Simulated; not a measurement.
# Ca₂ClF₂: single-point calculation (part 1 of 2)

Ca₂ClF₂ (slab, 10 atoms in the cell), computed with DFT LDA, scalar-relativistic, plane waves, PAW, no spin polarisation.

The structure derives from an entry of the Crystallography Open Database. It belongs to a series of runs on one base structure; here: clean surface. Figures and captions count atoms from 1; the log counts them from 0 in places.

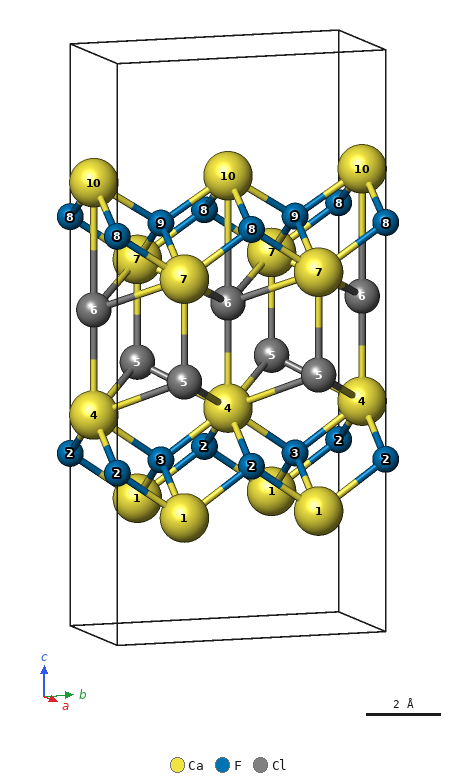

The structure (ball-and-stick view of the 1 × 2 repeat of the cell, with the vacuum cut short, seen slightly off an axis; atoms are numbered from 1 in the order of the input).

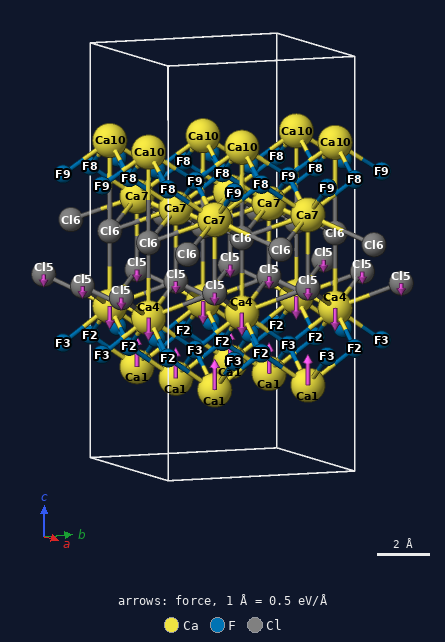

Forces on the atoms as pink arrows (ball-and-stick view of the 2 × 2 repeat of the cell, with the vacuum cut short, seen slightly off an axis; bonded neighbours outside the cell are drawn too; atoms are numbered from 1 in the order of the input); the smallest are left out. The largest act on Ca1 (0.61 eV/Å); Ca4 (0.46 eV/Å); Cl5 (0.25 eV/Å). The geometry is not a stationary point of this energy.

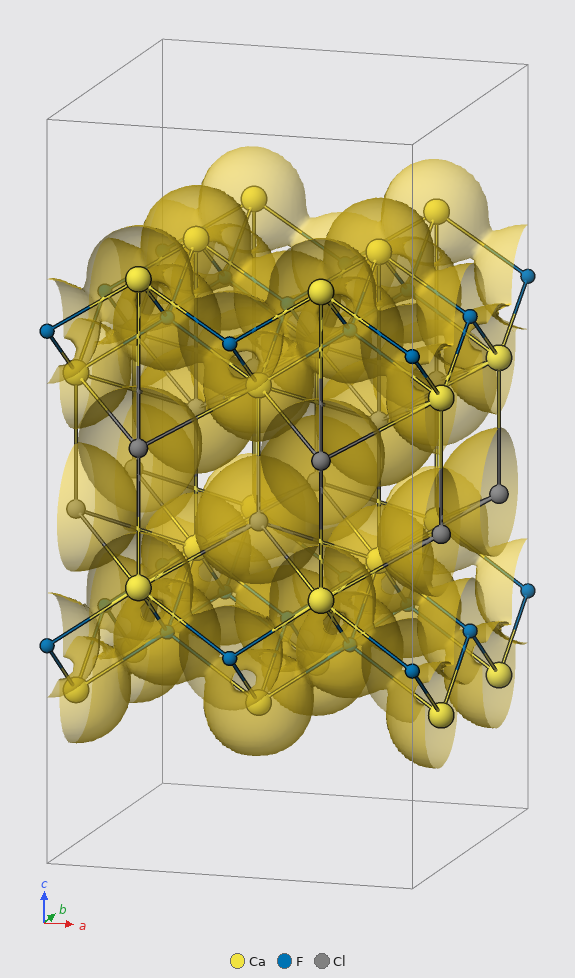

Isosurface of the valence pseudo-density at 0.2 e/Å³ (yellow), seen slightly off an axis. Sticks mark near contacts. At this value the density is joined into sheets; it holds about 90 % of the electrons treated as valence (semicore included). It is pinched off along the Ca–Cl (2.84 Å) and Ca–Cl (2.91 Å) contacts. On the grid the lowest density along these lines, outside the cores, is 0.27 e/Å³ (Ca–F, 2.29 Å), 0.15 e/Å³ (Ca–Cl, 2.84 Å), 0.23 e/Å³ (Ca–F, 2.36 Å) and 0.13 e/Å³ (Ca–Cl, 2.91 Å). In a PAW calculation such maps are meaningful between the atoms, not at the nuclei.

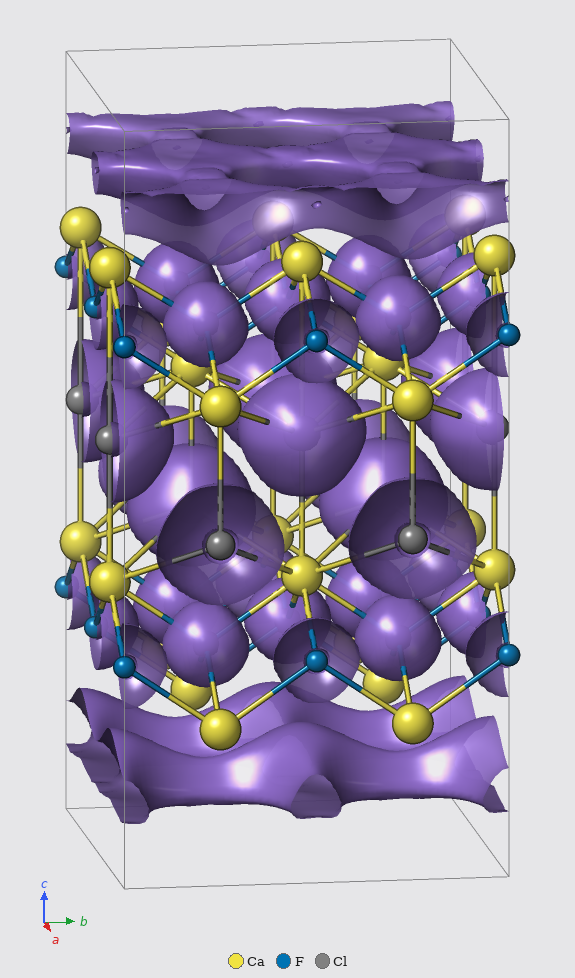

Isosurface of the ELF at 0.65 (purple), seen at an oblique angle. Core shells and regions of very low density are left out. Sticks mark near contacts. Counts are for one cell; the picture repeats the cell along the surface. Profiles from the grid: Ca–F (2.29 Å): the ELF peaks at about 0.85 in the valence shell of F, 0.6 Å from its nucleus, and drops to about 0.05 between the two atoms; no shared pair; the contact is polar. Ca–Cl (2.84 Å): the ELF is about 0.25 at the midpoint; a polar contact without a shared pair, in a metal.

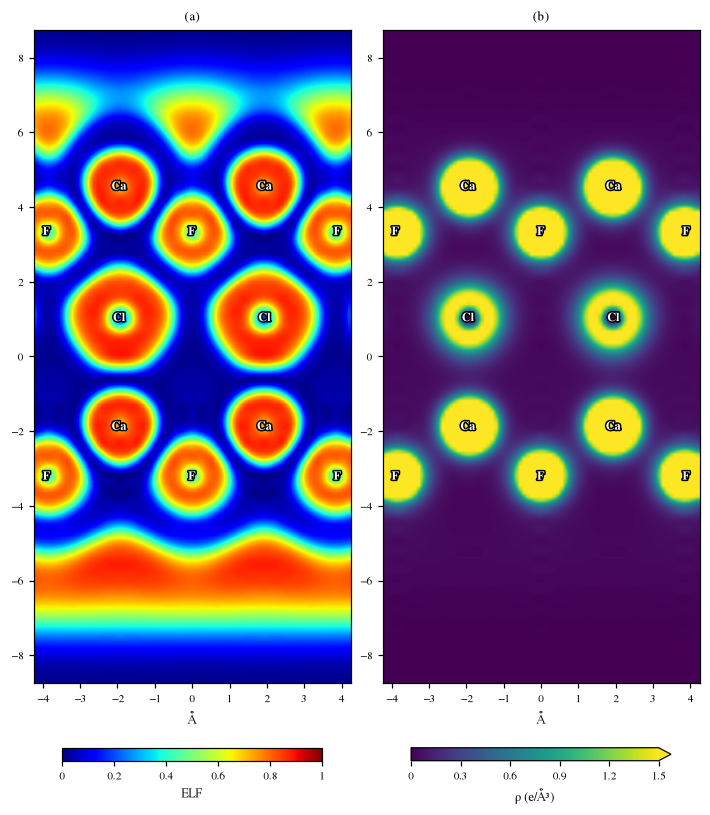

(a) electron localisation function; (b) valence electron density on the (010) plane of the calculation cell, a cut from vacuum to vacuum. The plane passes through F, Ca and Cl nuclei. Ca–F (2.29 Å): ρ is about 0.27 e/Å³ halfway; the ELF peaks at about 0.85 in the valence shell of F, 0.6 Å from its nucleus, and drops to about 0.05 between the two atoms; a polar contact without a shared pair, in a metal. Ca–F (2.36 Å): ρ at the midpoint is about 0.23 e/Å³; the ELF peaks at about 0.85 in the valence shell of F, 0.6 Å from its nucleus, and drops to about 0.05 between the two atoms (a polar contact without a shared pair, in a metal). Ca–Cl (2.91 Å): ρ is about 0.15 e/Å³ halfway, with its minimum of 0.13 e/Å³ about 1.3 Å from Ca; the ELF peaks at about 0.90 in the valence shell of Cl, 0.9 Å from its nucleus, and drops to about 0 between the two atoms (a polar contact without a shared pair, in a metal). The density dies away to nearly zero in the vacuum. The strong features right at Ca lie inside the PAW spheres (semicore, d or f shells) and say nothing about bonding.

The input and output of the run follow.

Input file
```yaml
crystal:
  lattice:
    - [3.894, 0.0, 0.0]
    - [0.0, 3.894, 0.0]
    - [0.0, 0.0, 27.4933832887]
  atoms:
    - { symbol: Ca, position: [0.0, 0.5, 0.3273514906] }
    - { symbol: F, position: [0.0, 0.0, 0.3760065304] }
    - { symbol: F, position: [0.5, 0.5, 0.3760065304] }
    - { symbol: Ca, position: [0.5, 0.0, 0.4246615702] }
    - { symbol: Cl, position: [0.0, 0.5, 0.4644882701] }
    - { symbol: Cl, position: [0.5, 0.0, 0.5304816949] }
    - { symbol: Ca, position: [0.0, 0.5, 0.5678836789] }
    - { symbol: F, position: [0.0, 0.0, 0.6144497259] }
    - { symbol: F, position: [0.5, 0.5, 0.6144497259] }
    - { symbol: Ca, position: [0.5, 0.0, 0.658596614] }
basis:
  ecutwfc: 600.0
  fft_grid_basis: typed
kpoints:
  mp_grid: { grid: [15, 15, 1] }
hamiltonian:
  xc: lda
scf:
  occupations: { method: gaussian, width: 0.05 }
output:
  forces: true
  eigenvalues: true
  band_densities:
    - { e_range: [-2.0, -1.0] }
    - { e_range: [-1.0, -0.5] }
    - { e_range: [-0.5, -0.25] }
    - { e_range: [-0.25, 0.0] }
    - { e_range: [0.0, 0.25] }
    - { e_range: [0.25, 0.5] }
    - { e_range: [0.5, 1.0] }
    - { e_range: [1.0, 1.5] }
  band_residual_tolerance: 1.0e-05
  write_potential: true
  elf: true
  write_density: true
  volumetric_format: npy
efield:
  axis: 3
  dipole_correction: true
  ramp_width: 0.04
checkpoint:
  read: start.run
  write: ck
  compress: false
  write_wavefunctions: false
  write_every: 100000
```

Run as:
```bash
dft run input.yaml --threads 1 --pin off --max-ram 2211MiB --backend cpu --events-out ev --progress --plain --runs-dir out
```

Log
```
Engine: dft, x86_64-unknown-linux-gnu
Pseudopotentials: kind: paw
Pseudopotential: Ca, paw, valence charge 10, recommended cutoff 420 eV (normal), Ca.paw
Pseudopotential: F, paw, valence charge 7, recommended cutoff 420 eV (normal), F.paw
Pseudopotential: Cl, paw, valence charge 7, recommended cutoff 420 eV (normal), Cl.paw
Functional definition: SPW92
  exchange = slater_x
  correlation = pw_c
Crystal: 10 atoms, lattice volume = 416.889 Å³
Basis set: ecut = 600 eV, 13877 PW (Γ)
Bands: 51, of which v1, the nominal top of the filled ones, is band 41 counted from 1 (40 counted from 0)
Symmetry: 8 space group operations
Space group: P4mm (ITA 99), of the structure as read, at distance tolerance 7.5e-5 Å
k-points: 36 of 225
Non-local potential: Ca, projectors of the file, l = 0: 3, l = 1: 2, l = 2: 2
Non-local potential: F, projectors of the file, l = 0: 2, l = 1: 2, l = 2: 1
Non-local potential: Cl, projectors of the file, l = 0: 2, l = 1: 2, l = 2: 2
PAW form: soft (Blöchl's): semilocal exchange-correlation on the pseudo side does not see the compensation charge
PAW frozen core: Ca, regenerated for the run's functional, and the local potential with it (the file was generated under x = pbe(κ = 0.804, μ = 0.2195149727645171), c = pbe(β = 0.06672455060314922))
PAW frozen core: F, regenerated for the run's functional, and the local potential with it (the file was generated under x = pbe(κ = 0.804, μ = 0.2195149727645171), c = pbe(β = 0.06672455060314922))
PAW frozen core: Cl, regenerated for the run's functional, and the local potential with it (the file was generated under x = pbe(κ = 0.804, μ = 0.2195149727645171), c = pbe(β = 0.06672455060314922))
PAW one-centre angular grid: Ca, 110 points (default); XC on 64 Gauss nodes
PAW one-centre angular grid: F, 110 points (default); XC on 64 Gauss nodes
PAW one-centre angular grid: Cl, 110 points (default); XC on 64 Gauss nodes
Initial density: read from a saved state, or passed on in memory by an earlier SCF of this step, an earlier step, the calling program or the single point that the run made first
Initial wavefunctions: pseudopotential atomic-orbital guess
Functional: x = slater, c = lda
iter 1 solved again at ethr=1.67e-6 eV; its pass at ethr=3.10e-3 eV (dr2=1.37e-3 eV) is discarded
```

Cost: the run behind this (10 atoms in its input) took 3.7 min (wall time) on one thread of Intel Xeon Platinum 8259CL (Skylake/Cascade Lake), with a peak memory of 1.2 GiB. The host was shared with other jobs. The program was a development build.
